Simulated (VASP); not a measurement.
# Sound and unsound inputs on SbAs, part 3 of 3

Aim: change the input of a sound run on SbAs piece by piece and see what each change does. All runs use PBEsol. The start is a computed cell from the Materials Project.

VASP 6.6.1; PBEsol; plane waves and PAW (Sb, As).

Still holding for the runs below: The k-mesh is coarse for a metal.

So far. Step 3 (A single point (PBEsol), changed input): Against the reference run the energy at zero smearing moves by +0.09 meV an atom and the pressure by +0.01 GPa. Step 6 (Full relaxation (PBEsol), changed input): It ends with a largest force of 0.012 eV/Å and a pressure of 9.91 GPa.

**8. Total energy, forces and stress (PBEsol), changed input**

A single point gives energy, forces and stress at these settings. Some settings are moved from the usual, to see what they do.

INCAR

```
SYSTEM = SbAs
PREC = Accurate
ENCUT = 400
EDIFF = 1E-06
NELM = 100
ISMEAR = -1
SIGMA = 0.05
LREAL = .FALSE.
ALGO = Fast
GGA = PS
NBANDS = 11
LORBIT = 11
LWAVE = .FALSE.
LCHARG = .FALSE.
KPAR = 2
ISIF = 2
ISYM = 3
```

POSCAR

```
SbAs
1.0
    2.0327141219      1.1735880455      3.7165943000
   -2.0327141219      1.1735880455      3.7165943000
    0.0000000000     -2.3471760909      3.7165943000
Sb As
1 1
Direct
    0.2290984100      0.2290984100      0.2290984100
    0.7708995900      0.7708995900      0.7708995900
```

KPOINTS

```
Automatic mesh
0
Gamma
8 8 8
0 0 0
```

Potentials, in the order of the species: Sb and As (PBE family, release 64).

Launch:

```bash
mpirun -np 2 vasp_std
```

Output:

```text
[... set-up lines as in an earlier step ...]
 entering main loop
       N       E                     dE             d eps       ncg     rms          rms(c)
[... 4 cycles as in an earlier step ...]
DAV:   5    -0.974670701960E+01   -0.11004E-03   -0.11004E-03  1691   0.263E-01 -----------------------------------------------------------------------------
|                     _     ____    _    _    _____     _                     |
|                    | |   |  _ \  | |  | |  / ____|   | |                    |
|                    | |   | |_) | | |  | | | |  __    | |                    |
|                    |_|   |  _ <  | |  | | | | |_ |   |_|                    |
|                     _    | |_) | | |__| | | |__| |    _                     |
|                    (_)   |____/   \____/   \_____|   (_)                    |
|                                                                             |
|                                                                             |
|     internal error in CHECK_FULL_KPOINTS: KPOINTS_FULL not properly         |
|     initialised                                                             |
|                                                                             |
|     If you are not a developer, you should not encounter this problem.      |
|     Please submit a bug report.                                             |
|                                                                             |
 -----------------------------------------------------------------------------

 -----------------------------------------------------------------------------
|                     _     ____    _    _    _____     _                     |
|                    | |   |  _ \  | |  | |  / ____|   | |                    |
|                    | |   | |_) | | |  | | | |  __    | |                    |
|                    |_|   |  _ <  | |  | | | | |_ |   |_|                    |
|                     _    | |_) | | |__| | | |__| |    _                     |
|                    (_)   |____/   \____/   \_____|   (_)                    |
|                                                                             |
|                                                                             |
|     internal error in CHECK_FULL_KPOINTS: KPOINTS_FULL not properly         |
|     initialised                                                             |
|                                                                             |
|     If you are not a developer, you should not encounter this problem.      |
|     Please submit a bug report.                                             |
|                                                                             |
 -----------------------------------------------------------------------------

1
1
```

Elapsed: 9 s, on 2 MPI ranks of AMD EPYC 7R43, shared host.

The run ended with an error.

VASP's message: “internal error in CHECK_FULL_KPOINTS: KPOINTS_FULL not properly initialised”. No number of this run is used.

ISYM = 3 is meant for hybrids and fails here together with this job; the default ISYM avoids it.

**9. Full relaxation (PBEsol)**

Properties are meant for the cell that this level of theory prefers, so cell and atoms are relaxed first (ISIF = 3) until forces and stress are small; EDIFFG sets the threshold.

INCAR: that of step 8 with these lines changed.

```diff
@@ -8,3 +8,3 @@
 LREAL = .FALSE.
-ALGO = Fast
+ALGO = Normal
 GGA = PS
@@ -15,3 +15,5 @@
 KPAR = 2
-ISIF = 2
-ISYM = 3
+IBRION = 2
+NSW = 60
+ISIF = 3
+EDIFFG = -0.01
```

POSCAR is that of step 8.

KPOINTS is that of step 8.

Launch:

```bash
mpirun -np 2 vasp_std
```

Output:

```text
[... set-up lines as in an earlier step ...]
 entering main loop
       N       E                     dE             d eps       ncg     rms          rms(c)
[... 12 cycles as in an earlier step ...]
   1 F= -.96715909E+01 E0= -.96707295E+01  d E =-.967159E+01
 curvature:   0.00 expect dE= 0.000E+00 dE for cont linesearch  0.000E+00
 trial: gam= 0.00000 g(F)=  0.240E-02 g(S)=  0.199E-01 ort = 0.000E+00 (trialstep = 0.100E+01)
 search vector abs. value=  0.223E-01
 bond charge predicted
       N       E                     dE             d eps       ncg     rms          rms(c)
DAV:   1    -0.970674075332E+01   -0.35150E-01   -0.72419E-01  1472   0.407E+00    0.667E-01
DAV:   2    -0.969057667106E+01    0.16164E-01   -0.23592E-02  1532   0.902E-01    0.377E-01
DAV:   3    -0.968368722631E+01    0.68894E-02   -0.14593E-02  1457   0.573E-01    0.921E-02
DAV:   4    -0.968356099160E+01    0.12623E-03   -0.42216E-04  1682   0.120E-01    0.677E-02
DAV:   5    -0.968353713199E+01    0.23860E-04   -0.41851E-05  1598   0.361E-02    0.265E-02
DAV:   6    -0.968353618083E+01    0.95116E-06   -0.33366E-06  1559   0.115E-02
   2 F= -.96835362E+01 E0= -.96824505E+01  d E =-.119453E-01
[... from here on, the cycles between the ionic steps are left out ...]
   3 F= -.96835632E+01 E0= -.96824636E+01  d E =-.119723E-01
   4 F= -.96943037E+01 E0= -.96930531E+01  d E =-.107405E-01
   5 F= -.97003628E+01 E0= -.96987480E+01  d E =-.167996E-01
   6 F= -.97012565E+01 E0= -.96997525E+01  d E =-.176933E-01
   7 F= -.97023126E+01 E0= -.97011437E+01  d E =-.105615E-02
   8 F= -.97023776E+01 E0= -.97011553E+01  d E =-.112108E-02
   9 F= -.97029574E+01 E0= -.97019318E+01  d E =-.579842E-03
  10 F= -.97029695E+01 E0= -.97019674E+01  d E =-.591875E-03
 curvature:  -0.90 expect dE=-0.192E-04 dE for cont linesearch -0.843E-08
 trial: gam=-0.03096 g(F)=  0.663E-05 g(S)=  0.147E-04 ort = 0.342E-05 (trialstep = 0.115E+01)
 search vector abs. value=  0.223E-04
 bond charge predicted
       N       E                     dE             d eps       ncg     rms          rms(c)
DAV:   1    -0.970300173422E+01   -0.32331E-04   -0.83228E-04  1499   0.142E-01    0.173E-02
DAV:   2    -0.970299096470E+01    0.10770E-04   -0.27502E-05  1556   0.325E-02    0.110E-02
DAV:   3    -0.970298564865E+01    0.53160E-05   -0.11018E-05  1451   0.160E-02    0.224E-03
DAV:   4    -0.970298559214E+01    0.56508E-07   -0.29782E-07   751   0.330E-03
  11 F= -.97029856E+01 E0= -.97019723E+01  d E =-.161411E-04
 trial-energy change:   -0.000016  1 .order   -0.000016   -0.000024   -0.000007
 step:   1.6467(harm=  1.6467)  dis= 0.00082  next Energy=    -9.702987 (dE=-0.175E-04)
 reached required accuracy - stopping structural energy minimisation
```

Wall time 88 s (2 MPI ranks); peak memory 0.32 GiB.

From OUTCAR (step 9):

```text
   NELECT =      10.0000    total number of electrons

 E-fermi :   6.7594

 k-point     1 :       0.0000    0.0000    0.0000
  band No.  band energies     occupation
      1      -7.2223      2.00000
      2       1.5149      2.00000
      3       4.5341      2.00000
      4       4.7225      2.00000
      5       4.7225      2.00000
      6       9.0892      0.00000
      7       9.8091      0.00000
      8       9.8091      0.00000
      9      12.2865      0.00000
     10      12.2865      0.00000
    ...

  Total        0.0088108      0.0088108     -0.0080208     -0.0000000     -0.0000000      0.0000000
  in kB        0.2816501      0.2816501     -0.2563962     -0.0000000     -0.0000000      0.0000000
  external PRESSURE =       0.1023013 kB  Pullay stress =       0.0000000 kB

 POSITION                                       TOTAL-FORCE (eV/Angst)
 -----------------------------------------------------------------------------------
      0.00000      0.00000      2.45914         0.000000      0.000000      0.007827
      0.00000      0.00000      8.06361        -0.000000     -0.000000     -0.007827
 -----------------------------------------------------------------------------------
    total drift:                               -0.000000      0.000000      0.000160

  FREE ENERGIE OF THE ION-ELECTRON SYSTEM (eV)
  ---------------------------------------------------
  free  energy   TOTEN  =        -9.7029855921 eV

  energy  without entropy=       -9.7009589503  energy(sigma->0) =       -9.70197227

[... 8 parts as in an earlier step ...]

[... 10 further parts left out ...]
```

Step by step:

```csv
step,energy less that of the first step (eV),largest force (eV/Å),pressure (GPa),volume (Å³)
1,0.0000,0.1579,-1.52,53.20
2,-0.0119,0.3074,0.48,51.27
3,-0.0120,0.3152,0.59,51.18
4,-0.0227,0.1752,0.46,50.66
5,-0.0288,0.0850,0.49,49.45
6,-0.0297,0.0249,0.44,49.76
7,-0.0307,0.0582,-0.37,50.35
8,-0.0308,0.0525,-0.22,50.24
9,-0.0314,0.0001,-0.06,50.18
10,-0.0314,0.0083,-0.04,50.17
11,-0.0314,0.0078,0.01,50.12
```

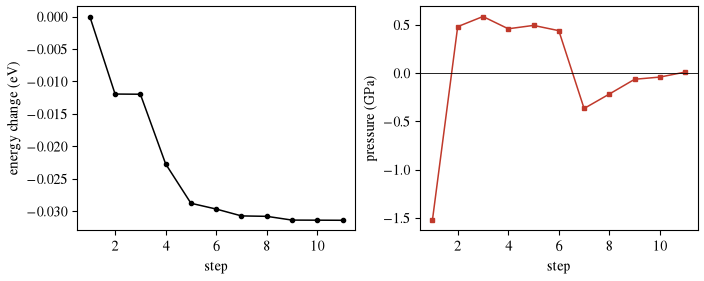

Energy and pressure along the relaxation.

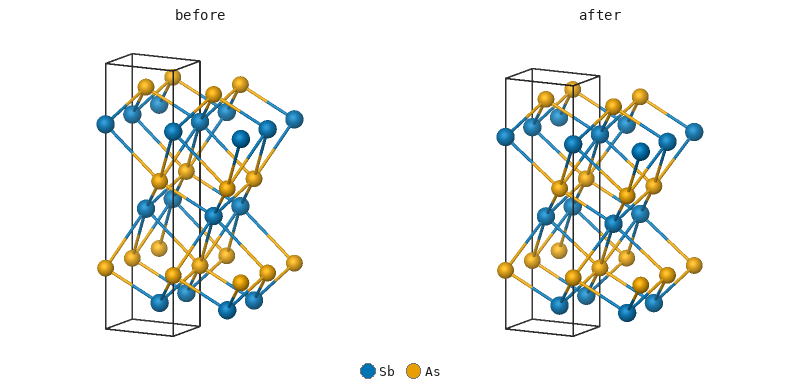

The structure before and after the relaxation, drawn at the same scale.

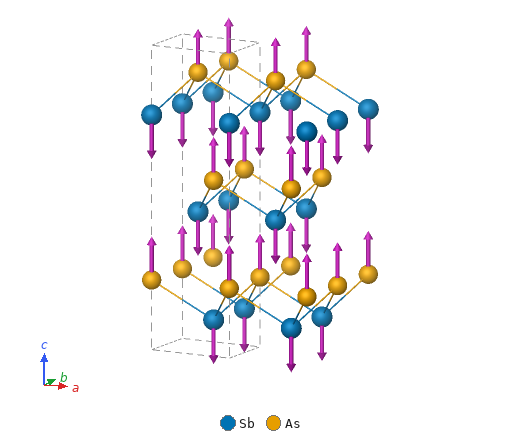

Displacements in the relaxation, exaggerated, measured against the changing cell; the longest in the cell stands for 0.05 Å. Bonds to atoms that aren't drawn are left out. 2×2×1 conventional cells are drawn. Some periodic images of atoms are drawn too.

| conventional cell, symmetrised | before | after | change |
| --- | --- | --- | --- |
| a (Å) | 4.065 | 4.062 | -0.1 % |
| b (Å) | 4.065 | 4.062 | -0.1 % |
| c (Å) | 11.150 | 10.523 | -5.6 % |
| volume (Å³/atom) | 26.60 | 25.06 | -5.8 % |

The atoms that moved most (Å, as changes of fractional coordinates times the final cell):

| atom | dx | dy | dz | length |
| --- | --- | --- | --- | --- |
| Sb1 | 0.000 | 0.000 | 0.048 | 0.048 |
| As2 | 0.000 | 0.000 | -0.048 | 0.048 |

Final coordinates:

```
Sb As
1.0
     2.03099    1.17259    3.50759
    -2.03099    1.17259    3.50759
     0.00000   -2.34518    3.50759
Sb As
1 1
Direct
  0.23370 0.23370 0.23370
  0.76630 0.76630 0.76630
```

This step gave:

```yaml
free_energy_toten: -9.703 eV
energy_at_zero_smearing: -9.702 eV
fermi_energy: 6.759 eV
pressure: 0.01023 GPa
scf_cycles_over_all_ionic_steps: 63
```

It ends with a largest force of 0.008 eV/Å and a pressure of 0.01 GPa.

**10. Side by side**

```
                             changed           job          ended  energy (meV/atom)  pressure (GPa)  volume (%)
ISMEAR = 1, SIGMA = 0.02, NBANDS = 7  single point      converged              +0.09           +0.01           -
                       EDIFF = 1e-14  single point  not converged                  -               -           -
              k = 5×5×5, ENCUT = 700  single point      converged             -20.82           -0.31           -
       EDIFFG = -0.02, PSTRESS = 100    relaxation      converged                  -               -       -12.7
          ENCUT = 180, PREC = Normal    relaxation      converged                  -               -        -0.6
               ALGO = Fast, ISYM = 3  single point        crashed                  -               -           -
```

**11. Summary of results**

```
ISMEAR = 1, SIGMA = 0.02, NBANDS = 7 (single point) : converged, +0.09 meV/atom
EDIFF = 1e-14 (single point)                        : not converged
k = 5×5×5, ENCUT = 700 (single point)               : converged, -20.82 meV/atom
EDIFFG = -0.02, PSTRESS = 100 (relaxation)          : converged, volume -12.7 %
ENCUT = 180, PREC = Normal (relaxation)             : converged, volume -0.6 %
ALGO = Fast, ISYM = 3 (single point)                : crashed
```

In words: Changes that show themselves, by a stop, a warning or no convergence: EDIFF = 1e-14; ALGO = Fast, ISYM = 3 (where several settings stand together, the step names the one at fault, if it is known). Changes that converge quietly and move the result by over 10 meV an atom or 1 % in volume: k = 5×5×5, ENCUT = 700. Changes that hold a target pressure, which moves the volume as a physical condition: EDIFFG = -0.02, PSTRESS = 100. Changes with no effect beyond 1 meV an atom and 0.1 GPa here: ISMEAR = 1, SIGMA = 0.02, NBANDS = 7. Differences of single points are from the reference run, and of volumes from the sound relaxation. The k-sampling is coarse for a metal, so the Fermi level, pressures and the shape of the cell carry errors.

[Lines on the potential files, build, host, timing and source positions are cut from VASP's logs without a mark.]

[Logs are printed without paths, hosts, clocks, repeated set-up lines and the standing remarks that a program may print on its own settings, such as how far it seeks lower states.]

[Hosts, paths, dates, database ids (printed as entryN), source tags and the programs' standing remarks are cut or masked in the printed files.]

[A measured line is paired with the nearest computed mode of its activity, which favours agreement.]

[In band tables of VASP the shares of atoms and orbitals are scaled to a sum of 1 inside the atoms' spheres.]
